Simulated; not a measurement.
**HfS2 (P-3m1): modes against biaxial strain in the (0001) plane, that of a and b**

Wanted: the shifts of the zone-centre modes of HfS2 (P-3m1) with strain.

Main program and level: unnamed code; DFT PBE+D3(BJ), scalar-relativistic, plane waves, PAW; PAW set soft_1.

### Step 1. The starting structure

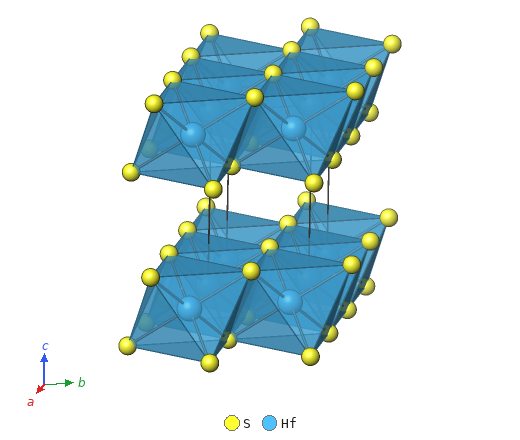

The cell as given, slightly off an axis (sulfur yellow, hafnium blue). 2×1×1 cells are drawn. Some periodic images of atoms are drawn too.

As a file:

```cif
data_structure
_symmetry_space_group_name_H-M 'P 1'
_symmetry_Int_Tables_number 1
_cell_length_a 3.6397
_cell_length_b 3.6397
_cell_length_c 6.0556
_cell_angle_alpha 90.000
_cell_angle_beta 90.000
_cell_angle_gamma 120.000
_cell_volume 69.47
loop_
_atom_site_label
_atom_site_type_symbol
_atom_site_fract_x
_atom_site_fract_y
_atom_site_fract_z
_atom_site_occupancy
S1 S 0.66667 0.33333 0.76395 1
S2 S 0.33333 0.66667 0.23605 1
Hf3 Hf 0.00000 0.00000 0.00000 1
```

### Step 2. Relaxation

Harmonic phonons are second derivatives at a point where the forces vanish, and they are wanted at zero stress, so atoms and cell are relaxed first.

input.yaml reads:

```yaml
crystal:
  lattice:
    - [3.63966418, 0.0, 0.0]
    - [-1.81983209, 3.1520416411, 0.0]
    - [0.0, 0.0, 6.05556247]
  atoms:
    - { symbol: S, position: [0.66666667, 0.33333333, 0.76395205] }
    - { symbol: S, position: [0.33333333, 0.66666667, 0.23604795] }
    - { symbol: Hf, position: [0.0, 0.0, 0.0] }
kpoints:
  mp_grid: { grid: [9, 9, 6] }
hamiltonian:
  xc: pbe
  dispersion: d3bj
  pseudopotentials: { kind: paw, paw: { folder: soft_1 } }
scf:
  occupations: { method: gaussian, width: 0.02 }
output:
  forces: true
  stress: true
  eigenvalues: true
relax:
  adjacent_minimum: "off"
  f_tol: 0.005
  max_steps: 80
  cell: { stress_tol: 0.05 }
```

The run is started by

```sh
> dft run input.yaml --threads 4 --pin off --max-ram 10240MiB --backend cpu --events-out ev --progress --plain --runs-dir out
```

Numbers of over 12 decimals in the logs are rounded to 6 here.

What it wrote:

```text
Engine: dft, aarch64-unknown-linux-gnu
Pseudopotentials: kind: paw
Pseudopotential: S, paw, valence charge 6, recommended cutoff 420 eV (normal), soft_1/S.paw
Pseudopotential: Hf, paw, valence charge 26, recommended cutoff 420 eV (normal), soft_1/Hf.paw
Functional definition: PBE
  parameter kappa = 0.804
  parameter beta = 0.066725
  exchange = pbe_x(kappa = kappa, mu = beta*pi^2/3)
  correlation = pbe_c(beta = beta)
Crystal: 3 atoms, lattice volume = 69.472 Å³
Basis set: ecut = 420 eV, 1317 PW (Γ), exchange–correlation on 50×50×90 points (8 copies of the dense FFT grid, shifted against one another)
Bands: 23, of which v1, the nominal top of the filled ones, is band 19 counted from 1 (18 counted from 0)
Symmetry: 12 space group operations
Space group: P-3m1 (ITA 164), of the structure as read, at distance tolerance 4.1e-5 Å
k-points: 62 of 486
Non-local potential: S, projectors of the file, l = 0: 2, l = 1: 2, l = 2: 1
Non-local potential: Hf, projectors of the file, l = 0: 3, l = 1: 2, l = 2: 2, l = 3: 3
PAW form: soft (Blöchl's): semilocal exchange-correlation on the pseudo side does not see the compensation charge
PAW one-centre angular grid: S, 110 points (default); XC on 64 Gauss nodes
PAW one-centre angular grid: Hf, 590 points (default); XC on 64 Gauss nodes
Initial density: superposition of atomic densities (chi_scale 0.1, normalization cell, long waves kept (reshape's long-wave potential 0.09 eV rms))
Initial wavefunctions: pseudopotential atomic-orbital guess
Functional: x = pbe(κ = 0.804, μ = 0.219515), c = pbe(β = 0.066725)
SCF iter   1: F=—  HF=-17533.436944 eV  |F-HF|=—  |Δ(HF+E_count)|=         —  Δρ=5.77e-2  dr2=6.59e0  ethr=3.10e-3  ⟨swp⟩=6.3  Hψ=6768  notcnv=0
preconditioner: auto → Resta (q_TF=auto, 2.467 Å⁻¹)  ε∞=4.9  [insulator: Δε(μ)=0.683 eV  Ē_g=12.367 eV  σ=0.020 eV  W_gap=1.00  n_scr=22 (ndim 8)  ℏωp=24.4 eV  f_vac=0.057  D(μ)=0.00/eV (n_scr^D=0)  ε∞_Penn≈4.9]
SCF iter   2: F=—  HF=-17532.162365 eV  |F-HF|=—  |Δ(HF+E_count)|=    1.27e0  Δρ=2.33e-2  dr2=6.24e-1  ethr=3.10e-3  ⟨swp⟩=3.2  Hψ=3437  notcnv=0
SCF iter   3: F=—  HF=-17531.998888 eV  |F-HF|=—  |Δ(HF+E_count)|=   1.63e-1  Δρ=1.14e-2  dr2=1.30e-1  ethr=1.64e-3  ⟨swp⟩=2.0  Hψ=2601  notcnv=0
SCF iter   4: F=—  HF=-17531.974365 eV  |F-HF|=—  |Δ(HF+E_count)|=   2.45e-2  Δρ=5.39e-3  dr2=2.11e-2  ethr=3.41e-4  ⟨swp⟩=2.7  Hψ=2904  notcnv=0
SCF iter   5: F=—  HF=-17531.976034 eV  |F-HF|=—  |Δ(HF+E_count)|=   1.67e-3  Δρ=1.81e-3  dr2=2.73e-3  ethr=5.56e-5  ⟨swp⟩=2.0  Hψ=2586  notcnv=0
SCF iter   6: F=—  HF=-17531.977728 eV  |F-HF|=—  |Δ(HF+E_count)|=   1.69e-3  Δρ=4.56e-4  dr2=1.97e-4  ethr=7.18e-6  ⟨swp⟩=2.0  Hψ=2603  notcnv=0
SCF iter   7: F=—  HF=-17531.978086 eV  |F-HF|=—  |Δ(HF+E_count)|=   3.57e-4  Δρ=1.19e-4  dr2=1.97e-5  ethr=5.18e-7  ⟨swp⟩=2.0  Hψ=2669  notcnv=0
SCF iter   8: F=—  HF=-17531.978123 eV  |F-HF|=—  |Δ(HF+E_count)|=   3.70e-5  Δρ=2.99e-5  dr2=6.97e-7  ethr=5.18e-8  ⟨swp⟩=2.1  Hψ=2367  notcnv=0
SCF iter   9: F=-17531.978125 eV  HF=-17531.978124 eV  |F-HF|=1.72e-7  |Δ(HF+E_count)|=   1.80e-6  Δρ=8.92e-6  dr2=7.57e-8  ethr=2.63e-10  ⟨swp⟩=8.5  Hψ=8146  notcnv=0
SCF 1 converged in 9 iterations: F = -17531.978125 eV  dr2 = 7.57e-8
  greatest PAW one-centre occupation: 0.999 electrons in one spin orbital (limit 2), on the Hf atom at site 2 (counted from 0), in its partial waves of l = 0
relax step   1: F+E_penalty+E_count = -17531.97812464 eV  Δ(F+E_penalty+E_count) = +0.000e0 eV  max|allowed force component| = 2.308e-1 eV/Å  Δτ_max = 0.0000 Å  P = -0.506 GPa  Ω = 69.472 Å³  (9 SCF iters, dr2 threshold 1.00e-7 eV, accepted)
Crystal: 3 atoms, lattice volume = 63.666 Å³
Basis set: ecut = 420 eV, 1237 PW (Γ), exchange–correlation on 50×50×90 points (8 copies of the dense FFT grid, shifted against one another)
Initial density: handed on by an earlier stage of this run
Initial wavefunctions: those handed on with the density
iter 1 solved again at ethr=5.22e-4 eV; its pass at ethr=3.10e-3 eV (dr2=1.98e-1 eV) is discarded
SCF iter   1: F=—  HF=-17532.015047 eV  |F-HF|=—  |Δ(HF+E_count)|=         —  Δρ=9.49e-3  dr2=2.04e-1  ethr=5.22e-4  ⟨swp⟩=1.1  Hψ=8814  notcnv=0
preconditioner: auto → Resta (q_TF=auto, 2.503 Å⁻¹)  ε∞=5.7  [insulator: Δε(μ)=0.576 eV  Ē_g=11.785 eV  σ=0.020 eV  W_gap=1.00  n_scr=22 (ndim 8)  ℏωp=25.5 eV  f_vac=0.026  D(μ)=0.00/eV (n_scr^D=0)  ε∞_Penn≈5.7]
SCF iter   2: F=—  HF=-17531.976034 eV  |F-HF|=—  |Δ(HF+E_count)|=   3.90e-2  Δρ=4.32e-3  dr2=2.34e-2  ethr=5.22e-4  ⟨swp⟩=2.7  Hψ=2080  notcnv=0
SCF iter   3: F=—  HF=-17531.970794 eV  |F-HF|=—  |Δ(HF+E_count)|=   5.24e-3  Δρ=1.75e-3  dr2=4.18e-3  ethr=6.17e-5  ⟨swp⟩=2.1  Hψ=2569  notcnv=0
SCF iter   4: F=—  HF=-17531.970134 eV  |F-HF|=—  |Δ(HF+E_count)|=   6.59e-4  Δρ=1.06e-3  dr2=8.77e-4  ethr=1.10e-5  ⟨swp⟩=2.0  Hψ=2829  notcnv=0
SCF iter   5: F=—  HF=-17531.970002 eV  |F-HF|=—  |Δ(HF+E_count)|=   1.32e-4  Δρ=4.17e-4  dr2=1.28e-4  ethr=2.31e-6  ⟨swp⟩=2.0  Hψ=2343  notcnv=0
SCF iter   6: F=—  HF=-17531.970098 eV  |F-HF|=—  |Δ(HF+E_count)|=   9.59e-5  Δρ=1.09e-4  dr2=7.27e-6  ethr=3.37e-7  ⟨swp⟩=2.0  Hψ=2192  notcnv=0
SCF iter   7: F=—  HF=-17531.970108 eV  |F-HF|=—  |Δ(HF+E_count)|=   1.08e-5  Δρ=1.84e-5  dr2=3.10e-7  ethr=1.91e-8  ⟨swp⟩=2.0  Hψ=2529  notcnv=0
SCF iter   8: F=-17531.970109 eV  HF=-17531.970109 eV  |F-HF|=4.32e-8  |Δ(HF+E_count)|=   5.69e-7  Δρ=5.88e-6  dr2=3.31e-8  ethr=7.89e-10  ⟨swp⟩=6.7  Hψ=7184  notcnv=0
SCF 2 converged in 8 iterations: F = -17531.970109 eV  dr2 = 3.31e-8
relax step   2: F+E_penalty+E_count = -17531.97010902 eV  Δ(F+E_penalty+E_count) = +8.016e-3 eV  max|allowed force component| = 4.973e-1 eV/Å  Δτ_max = 0.1477 Å  P = -0.525 GPa  Ω = 63.666 Å³  energy of the carried Pulay correction = +1.219e-3 eV  (8 SCF iters, dr2 threshold 3.00e-7 eV, rejected (line search))
Crystal: 3 atoms, lattice volume = 67.248 Å³
Basis set: ecut = 420 eV, 1303 PW (Γ), exchange–correlation on 50×50×90 points (8 copies of the dense FFT grid, shifted against one another)
iter 1 solved again at ethr=1.98e-4 eV; its pass at ethr=3.10e-3 eV (dr2=7.51e-2 eV) is discarded
SCF iter   1: F=—  HF=-17532.017686 eV  |F-HF|=—  |Δ(HF+E_count)|=         —  Δρ=5.83e-3  dr2=7.95e-2  ethr=1.98e-4  ⟨swp⟩=1.6  Hψ=8899  notcnv=0
preconditioner: auto → Resta (q_TF=auto, 2.481 Å⁻¹)  ε∞=5.5  [insulator: Δε(μ)=1.135 eV  Ē_g=11.723 eV  σ=0.020 eV  W_gap=1.00  n_scr=22 (ndim 8)  ℏωp=24.8 eV  f_vac=0.090  D(μ)=0.00/eV (n_scr^D=0)  ε∞_Penn≈5.5]
SCF iter   2: F=—  HF=-17532.001789 eV  |F-HF|=—  |Δ(HF+E_count)|=   1.59e-2  Δρ=2.82e-3  dr2=1.19e-2  ethr=1.98e-4  ⟨swp⟩=2.5  Hψ=2048  notcnv=0
[...]
SCF iter   8: F=—  HF=-17531.999018 eV  |F-HF|=—  |Δ(HF+E_count)|=   3.24e-7  Δρ=3.83e-6  dr2=1.53e-8  ethr=3.68e-10  ⟨swp⟩=2.3  Hψ=2561  notcnv=0
SCF iter   9: F=—  HF=-17531.999018 eV  |F-HF|=—  |Δ(HF+E_count)|=   3.74e-8  Δρ=1.14e-6  dr2=1.42e-9  ethr=4.02e-11  ⟨swp⟩=2.0  Hψ=2507  notcnv=0
SCF iter  10: F=—  HF=-17531.999018 eV  |F-HF|=—  |Δ(HF+E_count)|=   3.83e-9  Δρ=3.05e-7  dr2=9.36e-11  ethr=3.73e-12  ⟨swp⟩=2.4  Hψ=2477  notcnv=0
SCF iter  11: F=-17531.999018 eV  HF=-17531.999018 eV  |F-HF|=0.00e0  |Δ(HF+E_count)|=  2.11e-10  Δρ=5.57e-8  dr2=3.30e-12  ethr=1.00e-12  ⟨swp⟩=7.5  Hψ=7803  notcnv=0
the search or the solves at the SCF's close seem to have found levels that the self-consistency loop had missed (the run counts 1). By its estimate they hold under 1e-12 electrons; where the run keeps them, the occupations were computed again with them
SCF 3 converged in 11 iterations: F = -17531.999018 eV  dr2 = 3.30e-12
relax step   3: F+E_penalty+E_count = -17531.99901768 eV  Δ(F+E_penalty+E_count) = -2.089e-2 eV  max|allowed force component| = 3.848e-2 eV/Å  Δτ_max = 0.0520 Å  P = -0.484 GPa  Ω = 67.248 Å³  energy of the carried Pulay correction = +4.548e-4 eV  (11 SCF iters, accepted)
[...]
relax step   4: F+E_penalty+E_count = -17532.00677738 eV  Δ(F+E_penalty+E_count) = -7.760e-3 eV  max|allowed force component| = 2.301e-2 eV/Å  Δτ_max = 0.0441 Å  P = -0.040 GPa  Ω = 65.146 Å³  energy of the carried Pulay correction = +8.986e-4 eV  (7 SCF iters, dr2 threshold 3.00e-7 eV, accepted)
[...]
relax step   5: F+E_penalty+E_count = -17532.00715063 eV  Δ(F+E_penalty+E_count) = -3.733e-4 eV  max|allowed force component| = 4.462e-3 eV/Å  Δτ_max = 0.0017 Å  P = -0.080 GPa  Ω = 65.076 Å³  energy of the carried Pulay correction = +9.135e-4 eV  (5 SCF iters, dr2 threshold 2.98e-7 eV, accepted)
[...]
relax step   6: F+E_penalty+E_count = -17532.00714510 eV  Δ(F+E_penalty+E_count) = +5.531e-6 eV  max|allowed force component| = 2.363e-2 eV/Å  Δτ_max = 0.0001 Å  P = +0.159 GPa  Ω = 64.927 Å³  energy of the carried Pulay correction = +9.456e-4 eV  (6 SCF iters, dr2 threshold 1.94e-8 eV, rejected (line search))
[...]
relax step   7: F+E_penalty+E_count = -17532.00718245 eV  Δ(F+E_penalty+E_count) = -3.182e-5 eV  max|allowed force component| = 4.887e-4 eV/Å  Δτ_max = 0.0007 Å  P = -0.010 GPa  Ω = 65.006 Å³  energy of the carried Pulay correction = +9.285e-4 eV  (8 SCF iters, accepted)
Basis set: ecut = 420 eV, 1243 PW (Γ), exchange–correlation on 50×50×80 points (8 copies of the dense FFT grid, shifted against one another)
Initial wavefunctions: pseudopotential atomic-orbital guess (no wavefunctions were taken with the density)
iter 1 solved again at ethr=1.01e-6 eV; its pass at ethr=3.10e-3 eV (dr2=3.83e-4 eV) is discarded
SCF iter   1: F=—  HF=-17532.006422 eV  |F-HF|=—  |Δ(HF+E_count)|=         —  Δρ=5.43e-5  dr2=2.89e-7  ethr=1.01e-6  ⟨swp⟩=3.5  Hψ=10892  notcnv=0
eigensolver tolerance schedule: the retry pair's looser diagonalisation over-reported the residual by 1321.90 of it (diagonalisation noise at 0.75 of the residual, at the tolerance the schedule requests for it); recorded, not acted on — ethr = c·dr2/N_el stays at c = 1.0e-1
preconditioner: auto → Resta (q_TF=auto, 2.495 Å⁻¹)  ε∞=5.6  [insulator: Δε(μ)=0.887 eV  Ē_g=11.758 eV  σ=0.020 eV  W_gap=1.00  n_scr=22 (ndim 8)  ℏωp=25.2 eV  f_vac=0.046  D(μ)=0.00/eV (n_scr^D=0)  ε∞_Penn≈5.6]
SCF iter   2: F=—  HF=-17532.006475 eV  |F-HF|=—  |Δ(HF+E_count)|=   5.23e-5  Δρ=4.37e-5  dr2=6.58e-7  ethr=7.61e-10  ⟨swp⟩=3.2  Hψ=3616  notcnv=0
SCF iter   3: F=—  HF=-17532.006475 eV  |F-HF|=—  |Δ(HF+E_count)|=   1.79e-8  Δρ=2.12e-5  dr2=9.07e-8  ethr=7.61e-10  ⟨swp⟩=2.0  Hψ=2557  notcnv=0
SCF iter   4: F=—  HF=-17532.006475 eV  |F-HF|=—  |Δ(HF+E_count)|=   8.77e-8  Δρ=6.42e-6  dr2=1.22e-8  ethr=2.39e-10  ⟨swp⟩=2.0  Hψ=2269  notcnv=0
SCF iter   5: F=—  HF=-17532.006475 eV  |F-HF|=—  |Δ(HF+E_count)|=   8.80e-9  Δρ=1.22e-6  dr2=3.15e-10  ethr=3.20e-11  ⟨swp⟩=2.0  Hψ=2478  notcnv=0
SCF iter   6: F=—  HF=-17532.006475 eV  |F-HF|=—  |Δ(HF+E_count)|=  7.24e-10  Δρ=3.92e-7  dr2=6.32e-11  ethr=1.00e-12  ⟨swp⟩=2.2  Hψ=2619  notcnv=0
SCF iter   7: F=-17532.006475 eV  HF=-17532.006475 eV  |F-HF|=3.64e-12  |Δ(HF+E_count)|=  7.28e-12  Δρ=1.06e-7  dr2=6.87e-12  ethr=1.00e-12  ⟨swp⟩=7.0  Hψ=7469  notcnv=0
SCF 8 converged in 7 iterations: F = -17532.006475 eV  dr2 = 6.87e-12
relax step   8: F+E_penalty+E_count = -17532.00647466 eV  Δ(F+E_penalty+E_count) = +7.078e-4 eV  max|allowed force component| = 9.804e-4 eV/Å  Δτ_max = 0.0000 Å  P = -0.018 GPa  Ω = 65.006 Å³  stress off target by 2.17e-2 GPa  SCF on the basis re-selected at this cell (its energy is not comparable with the rows above)  (7 SCF iters)
basis re-selected at this cell: Δ(F+E_penalty+E_count) = +7.078e-4 eV, ΔP = -0.008 GPa vs the last step (what re-selecting the basis moved, of the pressure what is left beyond the Pulay correction that the steps carried, after the strain that the cell walked since its last selection, with what the two solves' SCF thresholds leave and, on support functions, any second-order correction that the steps lacked; it is no measure of the basis error at this ecutwfc). The dense FFT grid was sized anew with the basis: this SCF ran on 25×25×40 points, the steps before it on 25×25×45, so part of this shift can come from that change (see relax.cell in the input reference). [rest of the remark cut]
SCF converged after 7 iterations
Free energy (F): -17532.006475 eV
Harris-Foulkes:  -17532.006475 eV  (|F-HF|=3.64e-12)
Internal energy: -17532.006475 eV  (E = F + TS)
E sigma→0 (E₀):  -17532.006475 eV
Fermi energy:    9.491177 eV
--- Per-component energies (eV) ---
  E_band       = -214.016150
  E_kinetic    = 617.047717
  E_local      = -9293.446646  (includes V_loc(G=0)·N_el)
  E_nonlocal   = 130.110112
  E_hartree    = 4415.686797
  E_xc         = -444.268882
  E_vxc        = -420.077336  (∫ρ·V_xc dr)
  E_paw        = -8914.901037  (= ΣΔE_a)
  E_vpaw       = -79.023688  (= ΣTr[D̂ρ^β])
  E_aug_tail   = 0.000080  (compensation charges beyond the density's cutoff)
  E_ewald      = -4041.213002
  E_disp       = -1.021616  (pairwise vdW)
  E_smearing   = -0.000000  (= −TS)
  E_closure    = 0.000000  (closes the sum)
  Σ components = -17532.006475   (vs F -17532.006475, Δ=0.00e0)
--- Forces (eV/Å), atoms counted from 1 ---
  atom   1  S     -0.00000000    -0.00000000    -0.00098039
  atom   2  S     -0.00000000     0.00000000     0.00098039
  atom   3  Hf    -0.00000000     0.00000000     0.00000000
  max |Σ_I F_I| component: 1.85e-17 eV/Å
--- Stress (GPa, compression-positive) ---
       -0.015811       0.000000       0.000000
        0.000000      -0.015811      -0.000000
        0.000000      -0.000000      -0.021719
  P = ⅓ Tr σ = -0.0178 GPa (-0.178 kbar)
--- Band table (eV; the first three rows and the last of 62) ---
  k-point 0: bands = [... 15 lower, 6.1431, 8.8734, 8.8734, 9.0483, 10.9012, 10.9012, 11.4545, 14.2106]
  k-point 1: bands = [... 15 lower, 6.1564, 8.5455, 8.8278, 8.8278, 10.8873, 10.8873, 11.5921, 14.3353]
  k-point 2: bands = [... 15 lower, 6.1839, 7.5685, 8.7386, 8.7386, 10.8591, 10.8591, 11.7255, 14.6052]
  k-point 61: bands = [... 15 lower, 5.1992, 6.5851, 7.0874, 7.0874, 11.7548, 12.2028, 12.2028, 15.2754]
--- Relaxed structure (7 steps of the walk, 5 accepted, 1 SCFs on fresh bases) ---
  F+E_penalty+E_count = -17532.00647466 eV   max|allowed force component| = 9.804e-4 eV/Å   (the final SCF, on the basis selected at the relaxed cell)
  cell:  # Å, volume = 65.0064 Å³
    - [3.606457, 0, -1.510918106700739e-17]
    - [-1.803228, 3.123283, 7.554590533503692e-18]
    - [-2.513819553048891e-17, 0, 5.771175]
  atoms:
    - { symbol: S, position: [0.666667, 0.333333, 0.747681] }
    - { symbol: S, position: [0.333333, 0.666667, 0.252319] }
    - { symbol: Hf, position: [0, 0, 3.8195702646854915e-19] }
```

Wall time 12 s (4 threads of Arm Neoverse V2, shared host); peak memory 0.43 GiB; 44 s of CPU time.

Relaxation path:

```tsv
step	energy less that of the first step (eV)	largest force component (eV/Å)	pressure (GPa)	volume (Å³)
1	0.0000	0.2308	-0.51	69.47
2	0.0080	0.4973	-0.52	63.67
3	-0.0209	0.0385	-0.48	67.25
4	-0.0287	0.0230	-0.04	65.15
5	-0.0290	0.0045	-0.08	65.08
6	-0.0290	0.0236	0.16	64.93
7	-0.0291	0.0005	-0.01	65.01
8*	-0.0283	0.0010	-0.02	65.01
```

Relaxation steps marked * repeat the geometry before them on a plane-wave basis chosen anew for their cell, so energy and pressure can jump there. Relaxation steps 2, 6 were tried and not accepted.

The run keeps the 12 symmetry operations that it works with, so distortions that break them were not tested.

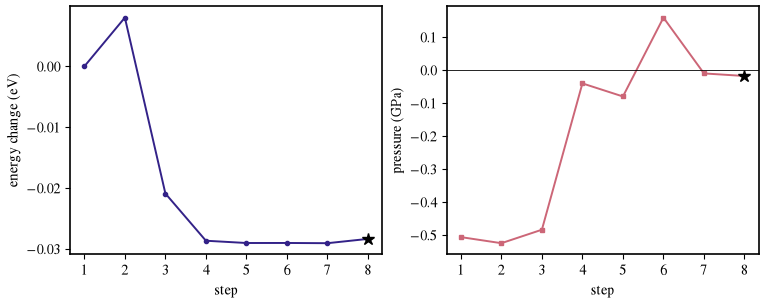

Energy and pressure along the relaxation. Stars mark steps on a basis chosen anew.

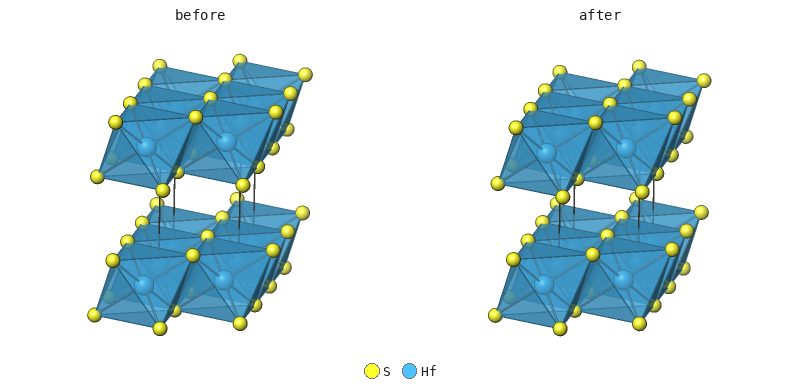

The structure before and after the relaxation, drawn at the same scale.

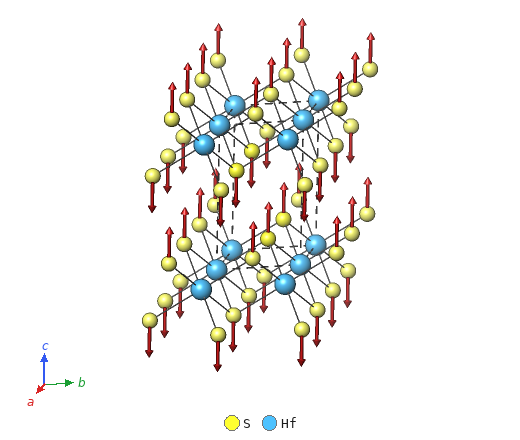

Displacements in the relaxation, exaggerated, measured against the changing cell; the longest in the cell stands for 0.09 Å. 2×1×1 cells are drawn. Some periodic images of atoms are drawn too.

```tsv
conventional cell, symmetrised	before	after	change
a (Å)	3.640	3.606	-0.9 %
b (Å)	3.640	3.606	-0.9 %
c (Å)	6.056	5.771	-4.7 %
volume (Å³/atom)	23.16	21.67	-6.4 %
```

The atoms that moved most (Å, as changes of fractional coordinates times the final cell):

```tsv
atom	dx	dy	dz	length
S2	0.000	0.000	0.094	0.094
S1	0.000	0.000	-0.094	0.094
```

Final coordinates:

```xyz
3
Lattice="3.6065 0.0000 0.0000 -1.8032 3.1233 0.0000 0.0000 0.0000 5.7712" Properties=species:S:1:pos:R:3 pbc="T T T"
S     1.8032    1.0411    4.3150
S     0.0000    2.0822    1.4562
Hf    0.0000    0.0000    0.0000
```

This step gave:

- pressure: -0.01778 GPa
- gap on the k-mesh: 0.8865 eV
- volume per atom: 21.67 Å³

In this step the volume went from 23.16 to 21.67 Å³/atom.

### Step 3. Tight relaxation

A first tight relaxation and response on 9×9×6 k points, not shown, drew a warning on the mesh, so the tight relaxation is repeated on 12×12×8 points.

input.yaml, the sections that differ from step 2:

```yaml
crystal:
  lattice:
    - [3.6060426094, 0.0, 0.0]
    - [-1.8030213047, 3.1229245068, 0.0]
    - [0.0, 0.0, 5.7679269938]
  atoms:
    - { symbol: S, position: [0.6666666667, 0.3333333333, 0.747524235] }
    - { symbol: S, position: [0.3333333333, 0.6666666667, 0.252475765] }
    - { symbol: Hf, position: [0.0, 0.0, 0.0] }
kpoints:
  mp_grid: { grid: [12, 12, 8] }
scf:
  occupations: { method: fixed }
relax:
  adjacent_minimum: "off"
  f_tol: 0.001
  max_steps: 60
  cell: { stress_tol: 0.01 }
# hamiltonian, output: as in step 2
```

What it wrote:

```text
[...]
Crystal: 3 atoms, lattice volume = 64.955 Å³
Basis set: ecut = 420 eV, 1243 PW (Γ), exchange–correlation on 50×50×80 points (8 copies of the dense FFT grid, shifted against one another)
Bands: 23, of which v1, the nominal top of the filled ones, is band 19 counted from 1 (18 counted from 0)
Symmetry: 12 space group operations
[...]
k-points: 131 of 1152
[...]
k-point 130: bands = [... 15 lower, 5.2139, 6.5956, 7.1013, 7.1013, 11.7722, 12.2165, 12.2165, 15.2941]
--- Relaxed structure (3 steps of the walk, 2 accepted, 1 SCFs on fresh bases) ---
[...]
cell:  # Å, volume = 64.9439 Å³
    - [3.605677, 0, 0]
    - [-1.802838, 3.122608, 0]
    - [0, 0.0, 5.768115]
  atoms:
    - { symbol: S, position: [0.666667, 0.333333, 0.747481] }
    - { symbol: S, position: [0.333333, 0.666667, 0.252519] }
    - { symbol: Hf, position: [0, 0, 0.0] }
[key lines of the parts left out:]
SCF converged after 10 iterations
Free energy (F): -17532.007286 eV
Fermi energy:    9.065483 eV
P = ⅓ Tr σ = 0.0002 GPa (0.002 kbar)
```

Wall time 10 s (4 threads); peak memory 0.47 GiB; 39 s of CPU time.

Little changed from the start: no atom moved by 0.005 Å and no cell edge by 0.1 %.

This step gave:

| Quantity | Value |
| --- | --- |
| pressure | 2.10e-4 GPa |
| gap on the k-mesh | 0.8493 eV |
| volume per atom | 21.65 Å³ |

The largest force component left is 0.064 meV/Å and the pressure is 0.000 GPa, within the tolerances set. The cell now holds 21.65 Å³/atom.

[end of part 1 of 3]

[Logs are printed without paths, hosts, clocks, repeated set-up lines and the standing remarks that a program may print on its own settings, such as how far it seeks lower states.]

[Hosts, paths, dates, database ids (printed as entryN), source tags and the programs' standing remarks are cut or masked in the printed files.]
